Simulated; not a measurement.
# CN (quartet): the correlation ladder at distance N1–C2 = 1.209 Å, cc-pVDZ

Aim: climb from Hartree-Fock through coupled cluster and multireference methods for CN (quartet) at one geometry and basis, and see what each rung misses.

The runs use an electronic-structure code, Gaussian basis; cc-pVDZ, core rule «outside noble gas», up to 2 orbitals frozen.

Plan: UHF; CCSD(T) on ROHF; CCSD(T) on UHF; BCCD(T) on ROHF; CISD; CCSDT(Q) on ROHF; CCSDT(Q) on UHF; CASSCF and MRCISD+Q, 5 electrons in 5 orbitals; CASSCF and NEVPT2, 5 electrons in 5 orbitals; CASSCF and MRCISD+Q, 9 electrons in 8 orbitals; CASSCF and MRCISD+Q(relaxed), 9 electrons in 8 orbitals; CASSCF and NEVPT2, 9 electrons in 8 orbitals.

18 further runs of the same task are left out: 1 for a mislabelled method, 15 that didn't finish, 2 set aside as unsound or not needed.

## Step 1: The geometry

The geometry derives from a PBE0/def2-TZVP stationary point (not a proven minimum). One bond is set to the value named and the two fragments are kept rigid.

2 atoms, charge 0, spin multiplicity 4.

Atoms are counted from 1 here; the program's logs count them from 0.

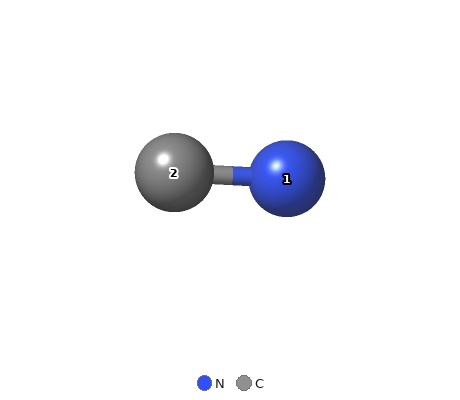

The structure; nitrogen blue, carbon grey; atoms are numbered from 1 in the order of the file.

In the tables R marks a restricted open-shell determinant and U an unrestricted one; 'pair' is the active space of 5 electrons in 5 orbitals; 'valence' is the active space of 9 electrons in 8 orbitals; energies count from the table's Hartree-Fock row.

## Step 2: UHF

in.yaml reads:

```yaml
crystal:
  periodic: [false, false, false]
  atoms:
    - {symbol: N, position_ang: [0.000000, 0.000000, 0.000000]}
    - {symbol: C, position_ang: [0.000000, 0.000000, 1.209000]}
basis:
  gaussian: {orbitals: cc-pVDZ}
magnetization: {spin_polarized: true, initial_magnetization: 3}
hamiltonian: {xc: hf}
output: {orbitals: {seedname: orbitals}}
```

Launch:

```console
$ dft run in.yaml --threads 1 --pin off --events-out ev --progress --plain --max-ram 2393MiB
```

What it wrote:

```text
Functional definition: HF
  name "HF"
  cite "Fock, Z. Phys. 61, 126 (1930) doi:10.1007/BF01340294"
  parent pbe
  exchange = exact_x
  correlation = 0
271 factors; integrals over basis functions are off by at most 1.0e-3 eV
mean field evaluation 1: about -2502.5945 eV, gradient 8.8e0 eV
mean field evaluation 2: about -2502.5977 eV, gradient 8.8e0 eV
mean field evaluation 4: about -2503.3518 eV, gradient 2.5e0 eV
mean field evaluation 8: about -2503.7289 eV, gradient 1.0e0 eV
mean field evaluation 16: about -2503.9435 eV, gradient 1.2e0 eV
mean field evaluation 32: about -2503.7647 eV, gradient 2.1e-5 eV
mean field evaluation 64: about -2503.6993 eV, gradient 3.0e-1 eV
mean field evaluation 96: about -2503.3515 eV, gradient 2.5e0 eV
mean field -2504.87858769 eV, -92.0525902299 hartree, gradient 1.9e-5 eV, S^2 3.887075; 2 other end points of the search recorded, 0 dependent functions left out
reference -2504.87858769 eV, -92.0525902299 hartree; 8, 5 occupied and 20, 23 virtual orbitals, 271 factors
Total energy: -2504.87858769 eV, -92.0525902299 hartree
```

Wall time 0.33 s (1 thread of Intel Xeon Platinum 8375C at 2.90GHz, shared host).

From the report: ⟨S²⟩ of the determinant 3.887 (pure quartet: 3.75).

## Step 3: CCSD(T) on ROHF

in.yaml reads:

```yaml
crystal:
  periodic: [false, false, false]
  atoms:
    - {symbol: N, position_ang: [0.000000, 0.000000, 0.000000]}
    - {symbol: C, position_ang: [0.000000, 0.000000, 1.209000]}
basis:
  gaussian: {orbitals: cc-pVDZ}
magnetization: {spin_polarized: false, initial_magnetization: 3}
correlation: {method: ccsd_t, electrons: outside_noble_gas}
```

The command is unchanged.

What it wrote, shortened:

```text
Functional definition: HF
  name "HF"
  cite "Fock, Z. Phys. 61, 126 (1930) doi:10.1007/BF01340294"
  parent pbe
[...]
271 factors; integrals over basis functions are off by at most 1.0e-3 eV
[...]
mean field -2504.59697413 eV, -92.0422411223 hartree, gradient 1.7e-6 eV, S^2 3.750000; 7 other end points of the search recorded, 0 dependent functions left out
[...]
determinant -2504.59697413 eV, -92.0422411223 hartree, with singles and doubles -2510.68121347 eV, -92.2658327941 hartree
determinant -2503.59241334 eV, -92.0053241945 hartree, with singles and doubles -2509.59213612 eV, -92.2258099399 hartree
determinant -2503.45736398 eV, -92.0003612218 hartree, with singles and doubles -2508.87697747 eV, -92.1995283443 hartree
determinant -2501.82402473 eV, -91.9403371114 hartree, with singles and doubles -2508.14601585 eV, -92.1726660000 hartree
2 core orbitals not correlated: weight in the atoms' cores, before any rotation towards them, 1.000 or more for the frozen orbitals, at most 0.000 for the correlated occupied ones
reference -2504.59697413 eV, -92.0422411223 hartree; 6, 3 occupied and 20, 23 virtual orbitals, 271 factors
second order -5.11840612 eV of doubles, -0.12001572 eV of singles
cycle   1  -6.08729142 eV  change   -3.1e-3 eV  update   7.1e-3
[...]
cycle  12  -6.11606861 eV  change   -6.3e-7 eV  update   4.4e-6
perturbative correction -0.31342178 eV, -0.0115180381 hartree
Total energy: -2511.02646452 eV, -92.2785205363 hartree
```

Wall time 1.6 s (1 thread of Intel Xeon Platinum 8375C at 2.90GHz, shared host).

From the report: correlation -6.4295 eV; T1 0.042; largest double amplitude 0.23.

## Step 4: CCSD(T) on UHF

Changes to in.yaml since step 3:

```diff
@@ -7,3 +7,3 @@
   gaussian: {orbitals: cc-pVDZ}
-magnetization: {spin_polarized: false, initial_magnetization: 3}
+magnetization: {spin_polarized: true, initial_magnetization: 3}
 correlation: {method: ccsd_t, electrons: outside_noble_gas}
```

Same command.

What it wrote, shortened:

```text
Functional definition: HF
  name "HF"
  cite "Fock, Z. Phys. 61, 126 (1930) doi:10.1007/BF01340294"
  parent pbe
[...]
271 factors; integrals over basis functions are off by at most 1.0e-3 eV
[...]
mean field -2504.87858769 eV, -92.0525902299 hartree, gradient 1.7e-6 eV, S^2 3.887075; 12 other end points of the search recorded, 0 dependent functions left out
determinant -2504.87858769 eV, -92.0525902299 hartree, with singles and doubles -2510.65648282 eV, -92.2649239597 hartree
determinant -2503.76469632 eV, -92.0116554771 hartree, with singles and doubles -2509.60432255 eV, -92.2262577830 hartree
determinant -2503.70024756 eV, -92.0092870290 hartree, with singles and doubles -2508.88234623 eV, -92.1997256423 hartree
determinant -2502.13434987 eV, -91.9517413501 hartree, with singles and doubles -2508.15828047 eV, -92.1731167165 hartree
2 core orbitals not correlated: weight in the atoms' cores, before any rotation towards them, 1.000 or more for the frozen orbitals, at most 0.000 for the correlated occupied ones
reference -2504.87858769 eV, -92.0525902299 hartree; 6, 3 occupied and 20, 23 virtual orbitals, 271 factors
second order -4.75846795 eV of doubles, -0.00000000 eV of singles
cycle   1  -5.78397515 eV  change   -6.1e-3 eV  update   8.2e-3
[...]
cycle  13  -5.82718915 eV  change    3.6e-6 eV  update   1.3e-6
perturbative correction -0.30302758 eV, -0.0111360581 hartree
Total energy: -2511.00880442 eV, -92.2778715396 hartree
```

Wall time 2.1 s (1 thread of Intel Xeon Platinum 8375C at 2.90GHz, shared host).

From the report: ⟨S²⟩ of the determinant 3.887 (pure quartet: 3.75); correlation -6.1302 eV; T1 0.057; largest double amplitude 0.22.

## Step 5: BCCD(T) on ROHF

in.yaml reads:

```yaml
crystal:
  periodic: [false, false, false]
  atoms:
    - {symbol: N, position_ang: [0.000000, 0.000000, 0.000000]}
    - {symbol: C, position_ang: [0.000000, 0.000000, 1.209000]}
basis:
  gaussian: {orbitals: cc-pVDZ}
magnetization: {spin_polarized: false, initial_magnetization: 3}
correlation: {method: bccd_t, electrons: outside_noble_gas}
```

Launched as before.

What it wrote, shortened:

```text
Functional definition: HF
  name "HF"
  cite "Fock, Z. Phys. 61, 126 (1930) doi:10.1007/BF01340294"
  parent pbe
[...]
271 factors; integrals over basis functions are off by at most 1.0e-3 eV
[...]
mean field -2504.59697413 eV, -92.0422411223 hartree, gradient 1.7e-6 eV, S^2 3.750000; 7 other end points of the search recorded, 0 dependent functions left out
[...]
determinant -2504.59697413 eV, -92.0422411223 hartree, with singles and doubles -2510.68121347 eV, -92.2658327941 hartree
determinant -2503.59241334 eV, -92.0053241945 hartree, with singles and doubles -2509.59213612 eV, -92.2258099399 hartree
determinant -2503.45736398 eV, -92.0003612218 hartree, with singles and doubles -2508.87697747 eV, -92.1995283443 hartree
determinant -2501.82402473 eV, -91.9403371114 hartree, with singles and doubles -2508.14601585 eV, -92.1726660000 hartree
2 core orbitals not correlated: weight in the atoms' cores, before any rotation towards them, 1.000 or more for the frozen orbitals, at most 0.000 for the correlated occupied ones
reference -2504.59697413 eV, -92.0422411223 hartree; 6, 3 occupied and 20, 23 virtual orbitals, 271 factors
second order -5.11840612 eV of doubles, -0.12001572 eV of singles
cycle   1  -6.05221064 eV  change    3.2e-2 eV  update   2.3e-2
[...]
cycle  13  -6.07688775 eV  change   -7.5e-6 eV  update   5.1e-6
perturbative correction -0.33110113 eV, -0.0121677421 hartree
Total energy: -2511.00496300 eV, -92.2777303701 hartree
```

Wall time 2.3 s (1 thread of Intel Xeon Platinum 8375C at 2.90GHz, shared host).

From the report: correlation -6.4080 eV; largest double amplitude 0.21.

## Step 6: CISD

Changes to in.yaml since step 5:

```diff
@@ -8,2 +8,2 @@
 magnetization: {spin_polarized: false, initial_magnetization: 3}
-correlation: {method: bccd_t, electrons: outside_noble_gas}
+correlation: {active_space: {ras: {orbitals: [3, 3, 20], electrons: 9, max_holes: 2, max_particles: 2}, fixed_orbitals: true}}
```

Launched as before.

What it wrote, shortened:

```text
Functional definition: HF
  name "HF"
  cite "Fock, Z. Phys. 61, 126 (1930) doi:10.1007/BF01340294"
  parent pbe
[...]
271 factors; integrals over basis functions are off by at most 1.0e-3 eV
[...]
mean field -2504.59697413 eV, -92.0422411223 hartree, gradient 1.7e-6 eV, S^2 3.750000; 6 other end points of the search recorded, 0 dependent functions left out
reference -2504.59697413 eV, -92.0422411223 hartree; 8, 5 occupied and 20, 23 virtual orbitals, 271 factors
state -2510.42305044 eV, -92.2563454779 hartree
Total energy: -2510.42305044 eV, -92.2563454779 hartree
```

Wall time 1.9 s (1 thread of Intel Xeon Platinum 8375C at 2.90GHz, shared host).

From the report: 12,496 determinants.

## Step 7: CCSDT(Q) on ROHF

Changes to in.yaml since step 6:

```diff
@@ -8,2 +8,2 @@
 magnetization: {spin_polarized: false, initial_magnetization: 3}
-correlation: {active_space: {ras: {orbitals: [3, 3, 20], electrons: 9, max_holes: 2, max_particles: 2}, fixed_orbitals: true}}
+correlation: {method: ccsdt_q, electrons: outside_noble_gas}
```

Launched as before.

What it wrote, shortened:

```text
Functional definition: HF
  name "HF"
  cite "Fock, Z. Phys. 61, 126 (1930) doi:10.1007/BF01340294"
  parent pbe
[...]
490 factors; integrals over basis functions are off by at most 1.5e-7 eV
[...]
mean field -2504.59699853 eV, -92.0422420192 hartree, gradient 1.7e-6 eV, S^2 3.750000; 6 other end points of the search recorded, 0 dependent functions left out
[...]
determinant -2504.59699853 eV, -92.0422420192 hartree, with singles and doubles -2510.68123712 eV, -92.2658336631 hartree
determinant -2503.59244980 eV, -92.0053255343 hartree, with singles and doubles -2509.59216906 eV, -92.2258111502 hartree
determinant -2503.45738925 eV, -92.0003621507 hartree, with singles and doubles -2508.87701190 eV, -92.1995296095 hartree
determinant -2501.82405815 eV, -91.9403383399 hartree, with singles and doubles -2508.14604400 eV, -92.1726670345 hartree
2 core orbitals not correlated: weight in the atoms' cores, before any rotation towards them, 1.000 or more for the frozen orbitals, at most 0.000 for the correlated occupied ones
reference -2504.59699853 eV, -92.0422420192 hartree; 6, 3 occupied and 20, 23 virtual orbitals, 490 factors
second order -5.11841131 eV of doubles, -0.12001640 eV of singles
cycle   1  -5.65330838 eV  change   -4.1e-1 eV  update   8.0e-2
[...]
cycle  25  -6.76931379 eV  change    5.1e-7 eV  update   5.8e-7
perturbative correction -0.10727857 eV, -0.0039424147 hartree
WARN: these amplitudes may be one of several solutions (largest doubles amplitude 0.88, level shift 0.00 eV)
Total energy: -2511.47359089 eV, -92.2949521272 hartree
```

Run time: 7 s. Hardware: 1 thread of Intel Xeon Platinum 8375C at 2.90GHz, shared host.

From the report: correlation -6.8766 eV; T1 0.042; largest double amplitude 0.88. The report flags that the cluster equations may have other roots.

## Step 8: CCSDT(Q) on UHF

Changes to in.yaml since step 7:

```diff
@@ -7,3 +7,3 @@
   gaussian: {orbitals: cc-pVDZ}
-magnetization: {spin_polarized: false, initial_magnetization: 3}
+magnetization: {spin_polarized: true, initial_magnetization: 3}
 correlation: {method: ccsdt_q, electrons: outside_noble_gas}
```

The command is unchanged.

What it wrote, shortened:

```text
Functional definition: HF
  name "HF"
  cite "Fock, Z. Phys. 61, 126 (1930) doi:10.1007/BF01340294"
  parent pbe
[...]
490 factors; integrals over basis functions are off by at most 1.5e-7 eV
[...]
mean field -2504.87861470 eV, -92.0525912226 hartree, gradient 1.2e-6 eV, S^2 3.887077; 12 other end points of the search recorded, 0 dependent functions left out
determinant -2504.87861470 eV, -92.0525912226 hartree, with singles and doubles -2510.65650581 eV, -92.2649248045 hartree
determinant -2503.76473489 eV, -92.0116568947 hartree, with singles and doubles -2509.60435590 eV, -92.2262590082 hartree
determinant -2503.70027326 eV, -92.0092879733 hartree, with singles and doubles -2508.88238066 eV, -92.1997269079 hartree
determinant -2502.13438511 eV, -91.9517426452 hartree, with singles and doubles -2508.15830908 eV, -92.1731177680 hartree
2 core orbitals not correlated: weight in the atoms' cores, before any rotation towards them, 1.000 or more for the frozen orbitals, at most 0.000 for the correlated occupied ones
reference -2504.87861470 eV, -92.0525912226 hartree; 6, 3 occupied and 20, 23 virtual orbitals, 490 factors
second order -4.75846530 eV of doubles, -0.00000000 eV of singles
cycle   1  -5.20379100 eV  change   -4.5e-1 eV  update   8.3e-2
[...]
cycle  24  -6.48147452 eV  change   -1.1e-6 eV  update   1.1e-6
perturbative correction -0.11925162 eV, -0.0043824162 hartree
WARN: these amplitudes may be one of several solutions (largest doubles amplitude 0.88, level shift 0.00 eV)
Total energy: -2511.47934085 eV, -92.2951634343 hartree
```

Wall time 6 s (1 thread of Intel Xeon Platinum 8375C at 2.90GHz, shared host).

From the report: ⟨S²⟩ of the determinant 3.887 (pure quartet: 3.75); correlation -6.6007 eV; T1 0.059; largest double amplitude 0.88. The report flags that the cluster equations may have other roots.

## Step 9: CASSCF and MRCISD+Q, 5 electrons in 5 orbitals

in.yaml reads:

```yaml
crystal:
  periodic: [false, false, false]
  atoms:
    - {symbol: N, position_ang: [0.000000, 0.000000, 0.000000]}
    - {symbol: C, position_ang: [0.000000, 0.000000, 1.209000]}
basis:
  gaussian: {orbitals: cc-pVDZ}
magnetization: {spin_polarized: false, initial_magnetization: 3}
correlation: {method: fic_mrcisd_q, electrons: outside_noble_gas, active_space: {window: {electrons: 5, orbitals: 5}}}
```

The command is unchanged.

What it wrote, shortened:

```text
Functional definition: HF
  name "HF"
  cite "Fock, Z. Phys. 61, 126 (1930) doi:10.1007/BF01340294"
  parent pbe
[...]
271 factors; integrals over basis functions are off by at most 1.0e-3 eV
[...]
mean field -2504.59697413 eV, -92.0422411223 hartree, gradient 1.7e-6 eV, S^2 3.750000; 6 other end points of the search recorded, 0 dependent functions left out
reference -2504.59697413 eV, -92.0422411223 hartree; 8, 5 occupied and 20, 23 virtual orbitals, 271 factors
state -2506.12012542 eV, -92.0982158999 hartree
contracted CI cycle   1: correlation 0.00000000 eV, 0.0000000000 hartree, residual 2.07e1 eV
contracted CI cycle   2: correlation -4.66465304 eV, -0.1714228376 hartree, residual 2.93e0 eV
contracted CI cycle   3: correlation -4.79805602 eV, -0.1763253064 hartree, residual 8.96e-1 eV
contracted CI cycle   4: correlation -4.81586059 eV, -0.1769796125 hartree, residual 4.26e-1 eV
contracted CI cycle   5: correlation -4.82153998 eV, -0.1771883263 hartree, residual 2.60e-1 eV
contracted CI cycle   6: correlation -4.82281241 eV, -0.1772350870 hartree, residual 7.66e-2 eV
contracted CI cycle   7: correlation -4.82290992 eV, -0.1772386704 hartree, residual 1.89e-2 eV
contracted CI cycle   8: correlation -4.82291572 eV, -0.1772388835 hartree, residual 5.23e-3 eV
contracted CI cycle   9: correlation -4.82291615 eV, -0.1772388995 hartree, residual 1.58e-3 eV
contracted CI cycle  10: correlation -4.82291619 eV, -0.1772389010 hartree, residual 4.38e-4 eV
state -2506.12012542 eV, -92.0982158999 hartree; corrected -2511.29546497 eV, -92.2884061205 hartree
Total energy: -2511.29546497 eV, -92.2884061205 hartree
```

It took 0.93 s on 1 thread of Intel Xeon Platinum 8375C at 2.90GHz, shared host.

From the report: 9 determinants; active occupations 1.44, 1.44, 1.00, 0.56, 0.56.

## Step 10: CASSCF and NEVPT2, 5 electrons in 5 orbitals

Changes to in.yaml since step 9:

```diff
@@ -8,2 +8,2 @@
 magnetization: {spin_polarized: false, initial_magnetization: 3}
-correlation: {method: fic_mrcisd_q, electrons: outside_noble_gas, active_space: {window: {electrons: 5, orbitals: 5}}}
+correlation: {method: sc_nevpt2, electrons: outside_noble_gas, active_space: {window: {electrons: 5, orbitals: 5}}}
```

The command is unchanged.

What it wrote, shortened:

```text
Functional definition: HF
  name "HF"
  cite "Fock, Z. Phys. 61, 126 (1930) doi:10.1007/BF01340294"
  parent pbe
[...]
271 factors; integrals over basis functions are off by at most 1.0e-3 eV
[...]
mean field -2504.59697413 eV, -92.0422411223 hartree, gradient 1.7e-6 eV, S^2 3.750000; 6 other end points of the search recorded, 0 dependent functions left out
reference -2504.59697413 eV, -92.0422411223 hartree; 8, 5 occupied and 20, 23 virtual orbitals, 271 factors
state -2506.12012542 eV, -92.0982158999 hartree
state -2506.12012542 eV, -92.0982158999 hartree; corrected -2510.53819888 eV, -92.2605771050 hartree
Total energy: -2510.53819888 eV, -92.2605771050 hartree
```

Run time: 0.54 s. Hardware: 1 thread of Intel Xeon Platinum 8375C at 2.90GHz, shared host.

From the report: 9 determinants; active occupations 1.44, 1.44, 1.00, 0.56, 0.56.

## Step 11: CASSCF and MRCISD+Q, 9 electrons in 8 orbitals

in.yaml reads:

```yaml
crystal:
  periodic: [false, false, false]
  atoms:
    - {symbol: N, position_ang: [0.000000, 0.000000, 0.000000]}
    - {symbol: C, position_ang: [0.000000, 0.000000, 1.209000]}
basis:
  gaussian: {orbitals: cc-pVDZ}
magnetization: {spin_polarized: false, initial_magnetization: 3}
correlation: {method: fic_mrcisd_q, electrons: outside_noble_gas, active_space: {window: {electrons: 9, orbitals: 8}, shells: [{species: C, l: s, shell: 2}, {species: C, l: p, shell: 2}, {species: "N", l: s, shell: 2}, {species: "N", l: p, shell: 2}]}}
```

Same command.

What it wrote, shortened:

```text
Functional definition: HF
  name "HF"
  cite "Fock, Z. Phys. 61, 126 (1930) doi:10.1007/BF01340294"
  parent pbe
[...]
490 factors; integrals over basis functions are off by at most 1.5e-7 eV
[...]
mean field -2504.59699853 eV, -92.0422420192 hartree, gradient 1.7e-6 eV, S^2 3.750000; 5 other end points of the search recorded, 0 dependent functions left out
reference -2504.59699853 eV, -92.0422420192 hartree; 8, 5 occupied and 20, 23 virtual orbitals, 490 factors
state -2507.26264227 eV, -92.1402026199 hartree
contracted CI cycle   1: correlation 0.00000000 eV, 0.0000000000 hartree, residual 1.88e1 eV
contracted CI cycle   2: correlation -3.82405817 eV, -0.1405315455 hartree, residual 3.02e0 eV
contracted CI cycle   3: correlation -3.92641313 eV, -0.1442930209 hartree, residual 5.66e-1 eV
contracted CI cycle   4: correlation -3.93063647 eV, -0.1444482261 hartree, residual 1.33e-1 eV
contracted CI cycle   5: correlation -3.93086295 eV, -0.1444565488 hartree, residual 3.03e-2 eV
contracted CI cycle   6: correlation -3.93087430 eV, -0.1444569662 hartree, residual 6.17e-3 eV
contracted CI cycle   7: correlation -3.93087475 eV, -0.1444569826 hartree, residual 1.21e-3 eV
state -2507.26264227 eV, -92.1402026199 hartree; corrected -2511.38836712 eV, -92.2918202115 hartree
Total energy: -2511.38836712 eV, -92.2918202115 hartree
Checks for a lower state left out: starts, orbital_swaps
```

It took 2.5 s on 1 thread of Intel Xeon Platinum 8375C at 2.90GHz, shared host.

From the report: 384 determinants; active occupations 1.99, 1.97, 1.45, 1.45, 1.01, 0.56, 0.56, 0.02.

[end of part 1 of 2]
